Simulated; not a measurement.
# Band gap of CrPbO4 (Crocoite) from density functionals to GW, part 2 of 2

Wanted: a ladder of band gaps for CrPbO4 (Crocoite), from density functionals to G0W0.

Density functionals, hybrids and G0W0, plane waves, PAW. Known limits of the many-body steps: finite bands, screening cutoff and k mesh; no spin-orbit coupling in G0W0; no spin polarisation; screening cutoff under 40 eV in some runs.

So far. Step 8 (G0W0@HSE06, 2×2×2 mesh, 427 empty bands, screening to …): Over all 8 irreducible mesh points the G0W0 gap is 3.843 eV, from k = (-0.500, 0.000, -0.500) to k = (-0.500, 0.000, 0.000). The HSE06 gap of this run on the mesh is 2.832 eV. The two states that bound the G0W0 gap lie that far apart at the start, so the correction of the gap is 3.843 − 2.832 = +1.011 eV.

In doubt: masses and optical values from hybrid runs of this build are listed as unsure (step 8), which bears on the screening that GW takes from such a start.

## 10. Gap and time by level

Each gap is the least one over the points named; times are wall times on shared hosts, not benchmarks. A G0W0 time includes the run's own self-consistent start. Runs with listed points see these and the mesh alone, so an edge that moves elsewhere is missed. Rows marked * are further runs, not shown as steps, whose inputs differ from the G0W0 step on the same start in the columns given; solver thresholds can differ too. Rows marked ? have an edge level that the program doubts.

| level | mesh | files, cutoff | bands summed, screening | points | gap (eV) | valence top | conduction bottom | least direct gap (eV) | time |
| --- | --- | --- | --- | --- | --- | --- | --- | --- | --- |
| LDA | 4×4×4 | soft_2 PAW, 420 eV | - | mesh and path | 1.750 | (-0.500, 0.000, 0.250) | (-0.500, 0.000, 0.000) | 1.834 | 4 s |
| LDA+SOC | 4×4×4 | soft_2 PAW, 420 eV | - | mesh and listed points | 1.677 | (-0.500, 0.000, 0.250) | (-0.500, 0.000, 0.000) | 1.760 | 4.8 s |
| r2SCAN | 4×4×4 | soft_2 PAW, 500 eV | - | mesh and listed points | 1.983 | (-0.500, 0.000, 0.250) | (-0.500, 0.000, 0.000) | 2.060 | 3.6 s |
| HSE06 | 4×2×2 | soft_2 PAW, 420 eV | - | mesh and listed points | 2.758 | (-0.500, 0.000, 0.250) | (-0.500, 0.000, 0.000) | 2.845 | 25 s |
| PBE0 | 4×2×2 | soft_2 PAW, 420 eV | - | mesh and listed points | 3.462 | (-0.500, 0.000, 0.250) | (-0.500, 0.000, 0.000) | 3.549 | 25 s |
| G0W0@LDA* | 2×2×2 | soft_2 PAW, 420 eV | 255, 33 eV | all 8 irreducible mesh points | 3.840 | (-0.500, 0.000, -0.500) | (-0.500, 0.000, 0.000) | 3.913 | 4.2 s |
| G0W0@LDA*? | 2×2×2 | soft_2 PAW, 420 eV | 531, 66 eV | all 8 irreducible mesh points | 3.560 | (-0.500, 0.000, -0.500) | (-0.500, 0.000, 0.000) | 3.638 | 7.2 s |
| G0W0@LDA | 2×2×2 | soft_2 PAW, 420 eV | 1022, 110 eV | all 8 irreducible mesh points | 3.471 | (-0.500, 0.000, -0.500) | (-0.500, 0.000, 0.000) | 3.550 | 16 s |
| G0W0@HSE06 | 2×2×2 | soft_2 PAW, 420 eV | 531, 66 eV | all 8 irreducible mesh points | 3.843 | (-0.500, 0.000, -0.500) | (-0.500, 0.000, 0.000) | 3.911 | 39 s |
| G0W0@r2SCAN | 2×2×2 | soft_2 PAW, 500 eV | 531, 66 eV | all 8 irreducible mesh points | 3.579 | (-0.500, 0.000, -0.500) | (-0.500, 0.000, 0.000) | 3.656 | 10 s |

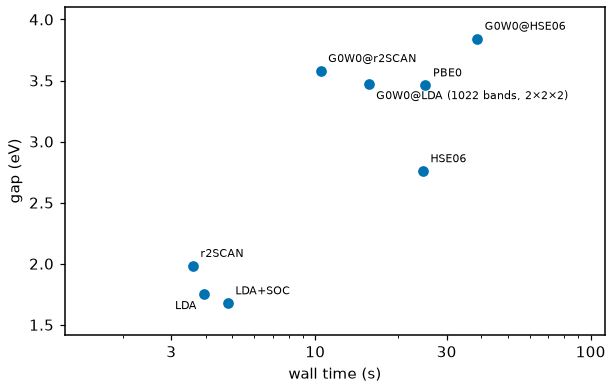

Gap against wall time for the runs shown as steps.

Computed less measured, in eV, for the reports listed at the start; nothing is added to the computed values:

| row | computed (eV) | 2.3 eV (2011) |
| --- | --- | --- |
| LDA, gap | 1.750 | −0.550 |
| LDA+SOC, gap | 1.677 | −0.623 |
| r2SCAN, gap | 1.983 | −0.317 |
| HSE06, gap | 2.758 | +0.458 |
| PBE0, gap | 3.462 | +1.162 |
| G0W0@LDA (1022 bands, 2×2×2), gap | 3.471 | +1.171 |
| G0W0@HSE06, gap | 3.843 | +1.543 |
| G0W0@r2SCAN, gap | 3.579 | +1.279 |
| G0W0@LDA (1022 bands, 2×2×2), least direct gap | 3.550 | +1.250 |
| G0W0@HSE06, least direct gap | 3.911 | +1.611 |
| G0W0@r2SCAN, least direct gap | 3.656 | +1.356 |

## 11. Outcome

```yaml
lda_over_mesh_and_path: 1.750 eV
lda_soc_over_mesh_and_listed_points: 1.677 eV
r2scan_over_mesh_and_listed_points: 1.983 eV
hse06_over_mesh_and_listed_points: 2.758 eV
pbe0_over_mesh_and_listed_points: 3.462 eV
g0w0_lda_1022_bands_2x2x2_over_all_8_irreducible_mesh_points: 3.471 eV
g0w0_hse06_over_all_8_irreducible_mesh_points: 3.843 eV
g0w0_r2scan_over_all_8_irreducible_mesh_points: 3.579 eV
known_limits: finite bands, screening cutoff and k mesh; no spin-orbit coupling in G0W0; no spin polarisation; screening cutoff under 40 eV in some runs
```

In words: The rows run from 1.677 eV (LDA+SOC) to 3.843 eV (G0W0@HSE06). They differ in mesh, plane-wave cutoff, bands and screening cutoff of G0W0 and the points over which the gap was sought as well as in level, so only pairs that share these are like for like. LDA+SOC against LDA: 1.677 − 1.750 = −0.073 eV, with the same mesh, set of files (read in its fully relativistic form for the spin-orbit run) and cutoff, and both edges at the same k points. The spin-orbit run sees mesh and listed points alone, so its gap is an upper bound: the coupling can move an edge off these points, and the change over the zone, its sign included where it is small, is not known. PBE0 against HSE06: 3.462 − 2.758 = +0.704 eV, with the same mesh, files and cutoff, and both edges at the same k points. G0W0@HSE06 against G0W0@LDA with 531 bands: 3.843 − 3.560 = +0.283 eV, with the same mesh, files and cutoffs, and both edges at the same k points. The program doubts an edge level of G0W0@LDA with 531 bands (2×2×2, soft_2 PAW). G0W0@LDA (1022 bands, 2×2×2) moves the gap of its own start on the mesh by 3.471 − 1.794 = +1.677 eV, between the same two levels. Over mesh and path, LDA puts the valence top at k = (-0.500, 0.000, 0.250), where no G0W0 correction was computed. The G0W0 gap over the whole zone is therefore not known from this run; at its settings it can only be equal to or under the 3.471 eV found, and no correction is carried over from another point. For the start itself the gap is 1.750 eV over mesh and path and 1.794 eV on the mesh of the G0W0 run, in runs that differ in mesh (4×4×4 and 2×2×2). G0W0@HSE06 moves the gap of its own start on the mesh by 3.843 − 2.832 = +1.011 eV, between the same two levels. Over mesh and listed points, HSE06 puts the valence top at k = (-0.500, 0.000, 0.250), where no G0W0 correction was computed. The G0W0 gap over the whole zone is therefore not known from this run; at its settings it can only be equal to or under the 3.843 eV found, and no correction is carried over from another point. For the start itself the gap is 2.758 eV over mesh and listed points and 2.832 eV on the mesh of the G0W0 run, in runs that differ in mesh (4×2×2 and 2×2×2). G0W0@r2SCAN moves the gap of its own start on the mesh by 3.579 − 2.036 = +1.543 eV, between the same two levels. Over mesh and listed points, r2SCAN puts the valence top at k = (-0.500, 0.000, 0.250), where no G0W0 correction was computed. The G0W0 gap over the whole zone is therefore not known from this run; at its settings it can only be equal to or under the 3.579 eV found, and no correction is carried over from another point. For the start itself the gap is 1.983 eV over mesh and listed points and 2.036 eV on the mesh of the G0W0 run, in runs that differ in mesh (4×4×4 and 2×2×2). What spin-orbit coupling does to the G0W0 levels was not computed, so no sum with the G0W0 gap is formed. Against experiment, G0W0@LDA (1022 bands, 2×2×2) at 3.471 eV lies +1.171 eV from 2.3 eV (2011). The differences hold parts that these runs do not separate: finite bands, cutoffs and mesh, points of the zone that were not corrected, the start of G0W0, spin-orbit coupling missing from it, static nuclei, no electron-hole attraction, and what each experiment reads as the gap. How much each gives is not known from the steps shown. For G0W0@LDA: from 255 bands and 33 eV to 1022 bands and 110 eV the gap moves by 3.471 − 3.840 = −0.369 eV (rung by rung 3.840, 3.560, 3.471 eV); bands and screening cutoff rise together, so their parts are not told apart. An edge row is in doubt in the run with 531 bands, so no limit is drawn and it is not known. The other G0W0 rows are shown at one basis each (531 bands), so their distance from the limit is not known here. For G0W0@LDA (1022 bands, 2×2×2): the program marks 27 of the 64 corrected levels as in doubt (energies apart), neither edge state among them. For G0W0@r2SCAN: the program marks 31 of the 64 corrected levels as in doubt (energies apart), neither edge state among them. The G0W0 runs are scalar-relativistic. The runs have no spin polarisation, and the cell holds Cr; whether a magnetic state lies lower is not shown here. Where d states form a band edge, one-shot GW is known to depend on its start; the orbital character of the edges was not analysed here. No pair of G0W0 runs that differ in the mesh alone is shown (2×2×2 is a supercell whose nearest images lie 14 Å apart), so the error from the mesh is not known here. G0W0@LDA runs of this series with other atomic data on the same mesh, not shown as steps, give 3.438 eV (hard PAW, 930 eV, 547 bands, screening to 66 eV; the table's row with the same empty bands and screening cutoff has 3.560 eV); where bands and cutoffs differ too, the part of the files is not isolated. The program doubts an edge level of G0W0@LDA with 547 bands (2×2×2, hard PAW). A screening cutoff under 40 eV is crude: G0W0@LDA with 255 bands at 33 eV.

Measured cost of this study's runs, whether or not they are used above (CrPbO4, 24 atoms), all on 1 × NVIDIA GB200 (shared by up to 2 runs) with 24 threads of Arm Neoverse V2, shared host:

| run | level | k-mesh | cutoff | empty bands | screening cutoff | frequencies | wall time |
| --- | --- | --- | --- | --- | --- | --- | --- |
| SCF and bands | LDA | 4×4×4 | 420 eV | – | – | – | 4 s |
| G0W0 | LDA | 2×2×2 | 420 eV | 918 | 110 eV | contour deformation | 16 s |
| SCF and bands | HSE06 | 4×2×2 | 420 eV | – | – | – | 25 s |
| SCF and bands | r2SCAN | 4×4×4 | 500 eV | – | – | – | 3.6 s |
| SCF and bands | LDA, spin-orbit | 4×4×4 | 420 eV | – | – | – | 4.8 s |
| G0W0 | LDA | 2×2×2 | 420 eV | 151 | 33 eV | contour deformation | 4.2 s |
| G0W0 | LDA | 2×2×2 | 420 eV | 427 | 66 eV | contour deformation | 7.2 s |
| G0W0 | HSE06 | 2×2×2 | 420 eV | 427 | 66 eV | contour deformation | 39 s |
| G0W0 | LDA | 2×2×2 | 930 eV | 427 | 66 eV | contour deformation | 16 s |
| SCF and bands | PBE0 | 4×2×2 | 420 eV | – | – | – | 25 s |
| G0W0 | r2SCAN | 2×2×2 | 500 eV | 427 | 66 eV | contour deformation | 10 s |

[Paths, hosts, dates, memory and timing lines, banners, echoed tables and standing remarks are left out of the program output.]

[Logs are printed without paths, hosts, clocks, repeated set-up lines and the standing remarks that a program may print on its own settings, such as how far it seeks lower states.]

[Runs of the session that timed out or met a known fault of the program may be left out.]

[Cells called generated may have been cut or substituted from an entry of the Crystallography Open Database or the Materials Project.]

[Hosts, paths, dates, database ids (printed as entryN), source tags and the programs' standing remarks are cut or masked in the printed files.]

[Where an RPA ε∞ is given, it is that of the G0W0 mesh and is not shown converged in it. Names of k-points follow the symmetry that the program found, which can be lower than the space group named. Band edges on a path are those of the sampled points; other points can move an edge, and change direct to indirect where valleys lie close.]

[Hybrid gaps are those of their k-mesh and are not shown converged in it.]
